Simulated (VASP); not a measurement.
# Dynamics of CdGeAs2 at finite temperature, part 3 of 3

Aim: follow CdGeAs2 in time and read averages from the run. The start is a computed cell from the Materials Project.

VASP 6.6.1; PBE with D3(BJ); plane waves and PAW (Cd, As, Ge).

So far. Step 2 (Relax the host): The run ended after 5 ionic steps, 0.007 eV below its first step, once forces and stress met EDIFFG = -0.02.

**3. Molecular dynamics (continued)**

The trajectory, sampled:

| time (fs) | T (K) | potential (meV/atom) |
| --- | --- | --- |
| 2.0 | 500 | 0.0 |
| 36.0 | 227 | 35.1 |
| 68.0 | 352 | 25.3 |
| 102.0 | 348 | 35.0 |
| 134.0 | 376 | 37.2 |
| 168.0 | 270 | 56.0 |
| 202.0 | 512 | 35.4 |
| 234.0 | 589 | 34.0 |
| 268.0 | 695 | 23.2 |
| 300.0 | 739 | 9.3 |
| 334.0 | 647 | 0.8 |
| 368.0 | 538 | 0.3 |
| 400.0 | 530 | -6.9 |
| 434.0 | 537 | -15.4 |
| 466.0 | 612 | -34.5 |
| 500.0 | 429 | -21.7 |

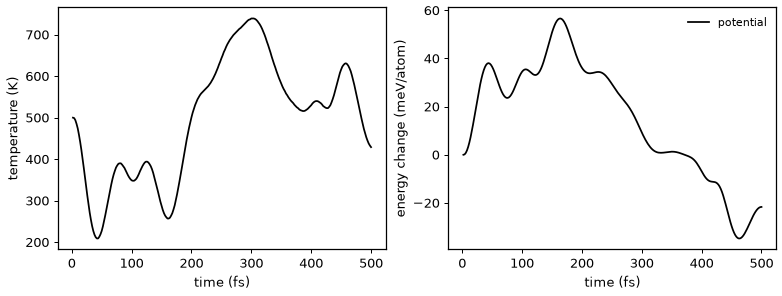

Temperature and energies against time.

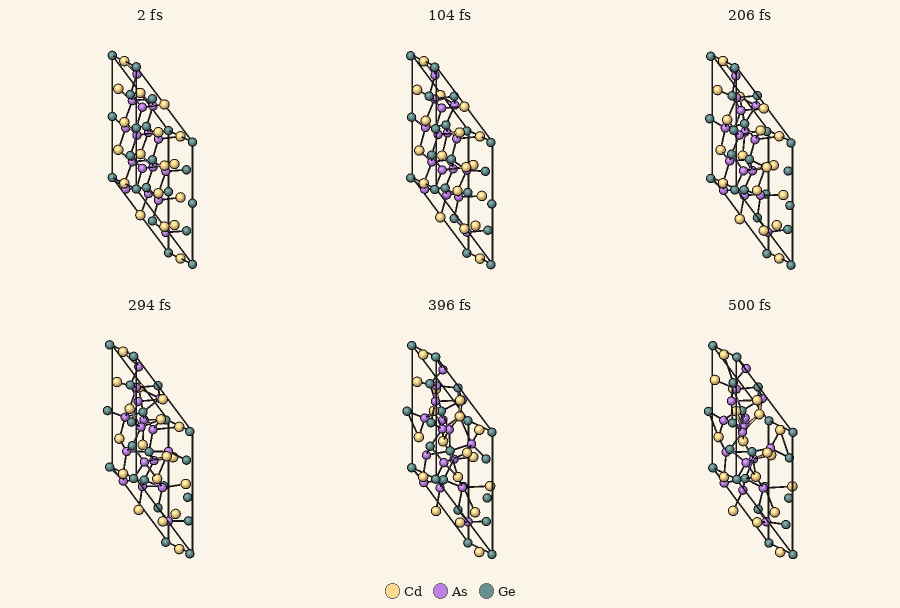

6 frames of the run. Bonds to atoms that aren't drawn are left out.

Mean square displacement at the end: Cd 1.2 Å², As 1.1 Å², Ge 0.37 Å².

Positions (Å) and forces (eV/Å) at 500.0 fs:

```xyz
32
Lattice="0.000 0.000 11.310 5.979 -5.979 0.000 5.979 5.979 -11.310" Properties=species:S:1:pos:R:3:forces:R:3 pbc="T T T"
Cd   10.817   -0.476   -5.850   -0.272   -0.334    0.235
Cd    8.611   -2.158   -0.337    0.546   -0.018   -0.434
Cd    8.297    3.129    0.114   -0.061   -0.115   -0.504
Cd    6.253    1.214   -5.071   -0.992    0.013   -0.139
Cd    3.528   -0.124    2.183    0.509   -0.200    0.253
Cd    7.534    2.644   -3.026    0.186    0.130    0.658
Cd    6.979   -3.441   -2.711   -0.067   -0.317    0.470
Cd    9.180   -0.623    2.876    0.050   -0.176    0.430
As    1.880    1.112   -0.570    0.316    0.021   -0.407
As    4.201    3.003    4.001    0.077    0.573   -0.503
As    5.040   -1.316    4.480   -0.646    0.435   -0.049
As    7.084    0.092   -2.567    0.431    0.446    1.360
As    1.346   -1.178    6.889    0.107    0.455    0.139
As    5.527    2.501    0.526    1.111    0.640    0.273
As    9.865    1.519   -9.840    0.431    0.290   -0.446
As    7.001   -1.472   -4.341   -0.059   -0.432   -1.001
As    6.287   -4.669    4.215    1.049   -0.417   -1.033
As    4.978    4.282   -1.861   -0.528   -0.125    0.525
As    4.314   -1.947   -1.742   -0.524   -0.005    0.812
As    8.080    1.787   -6.784    0.616    0.172   -0.561
As    7.014   -1.384    1.543   -0.021    0.534   -0.219
As    4.341   -3.639    7.817   -0.284   -0.907   -0.517
As    4.165    1.633   -3.241    0.241    0.391   -0.353
As    0.879   -0.496    2.189   -0.538    0.575    0.989
Ge    5.494   -2.872    2.677   -0.452   -1.316    0.407
Ge    9.490   -0.397   -3.468   -0.174    0.551    0.136
Ge    2.782   -0.227    8.789   -0.078    0.236   -0.388
Ge    6.514    3.091   -8.327   -0.292   -0.305    0.000
Ge   11.636    0.261   -0.079   -0.608   -0.227    0.258
Ge    2.681    2.372    5.896   -0.145   -0.067    0.176
Ge    3.260   -2.396    5.868    0.275   -0.014   -0.400
Ge    5.558    0.089    0.012   -0.203   -0.490   -0.135
```

This step gave:

* electronic cycles: 1017
* electrons: 208
* mean temperature over the second half: 600.9 K
* mean potential energy over the second half: -3.710 eV/atom

The pair distribution g(r) has structure finer than the step of the table below, so its rows give means over 0.5 Å, whole bins alone (the curve runs from 0.0429 to 5.96 Å). Peaks (Å: height): As-As 3.81: 1.75, 4.41: 2.55, 5.10: 0.867; As-Cd 2.61: 4.88; As-Ge 2.53: 8.57, 4.67: 1.48; Cd-Cd 3.13: 1.72, 4.67: 1.45, 4.84: 1.63, 5.70: 1.42; Cd-Ge 2.61: 0.751, 3.21: 1.21, 4.24: 3.91.

Second half of the stage. Pair distribution g(r) against r; means over each step:

| r (Å) | As-As | As-Cd | As-Ge | Cd-Cd | Cd-Ge | Ge-Ge |
| --- | --- | --- | --- | --- | --- | --- |
| 1.5 | 0 | 0 | 0 | 0 | 0 | 0 |
| 2.0 | 0.00913 | 0 | 0 | 0 | 0 | 0 |
| 2.5 | 0.247 | 1.86 | 4.38 | 0.0919 | 0.190 | 0 |
| 3.0 | 0.353 | 1.90 | 0.477 | 0.978 | 0.383 | 0 |
| 3.5 | 0.899 | 0.898 | 0.115 | 0.638 | 1.000 | 0.675 |
| 4.0 | 1.70 | 0.921 | 0.695 | 0.686 | 2.72 | 1.82 |
| 4.5 | 1.82 | 0.914 | 1.08 | 0.710 | 2.30 | 1.10 |
| 5.0 | 0.771 | 0.858 | 1.09 | 0.808 | 0.876 | 0.447 |
| 5.5 | 0.647 | 0.902 | 0.972 | 0.944 | 0.628 | 0.491 |

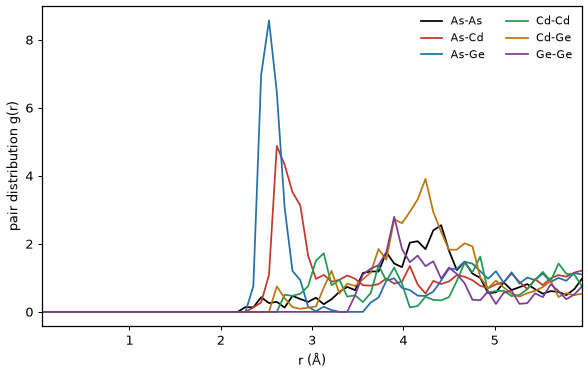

Pair distribution g(r), plotted against r.

Beyond half the shortest lattice vector, 4.2 Å, g(r) counts periodic images.

From every step, with the plain mean of all displacements taken off; figures from the saved frames alone differ a little. Table of mean square displacement by time:

| time (fs) | Cd (Å²) | As (Å²) | Ge (Å²) |
| --- | --- | --- | --- |
| 50 | 0.0271 | 0.0165 | 0.0156 |
| 100 | 0.0646 | 0.0474 | 0.0431 |
| 150 | 0.110 | 0.101 | 0.113 |
| 200 | 0.171 | 0.182 | 0.151 |
| 250 | 0.301 | 0.308 | 0.208 |
| 300 | 0.491 | 0.529 | 0.302 |
| 350 | 0.718 | 0.846 | 0.341 |
| 400 | 0.975 | 1.02 | 0.398 |
| 450 | 1.13 | 1.03 | 0.416 |

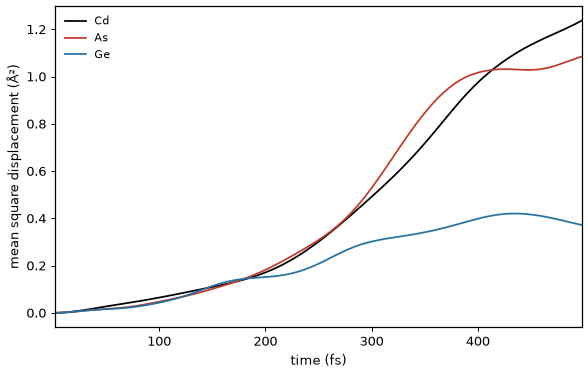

Mean square displacement against time.

**4. Summary of results**

```yaml
stage_1_nhc_500_to_500_k: mean temperature over the second half 601 K
```

**Reading.** Over the second half of the last stage the temperature averages 601 K, against a target of 500 K at its end. The stage lasts 498 fs, and over its second half the mean square displacements average 0.82 Å² for Cd, 0.82 Å² for As and 0.35 Å² for Ge. The run is short and the cell small, so averages carry sampling noise and a crystal can overheat past its melting point. The potential energy still drifts in the second half, so the structure has not settled and the averages are not those of equilibrium. Pair distances beyond half the cell's width count periodic images.

Run times and hardware (VASP, PBE+D3(BJ), CdGeAs2), all on 4 MPI ranks of Intel Xeon Platinum 8259CL at 2.50GHz (Skylake/Cascade Lake), shared host:

| run | atoms | k-mesh | cutoff | wall time |
| --- | --- | --- | --- | --- |
| cell relaxation | 8 | 5×5×5 | 360 eV | 2 min |
| dynamics of 250 steps | 32 | 1×1×1 | 240 eV | 32 min |

[Lines on the potential files, build, host, timing and source positions are cut from VASP's logs without a mark.]

[Logs are printed without paths, hosts, clocks, repeated set-up lines and the standing remarks that a program may print on its own settings, such as how far it seeks lower states.]

[Hosts, paths, dates, database ids (printed as entryN), source tags and the programs' standing remarks are cut or masked in the printed files.]

[Runs that stopped without an error message from VASP are left out.]
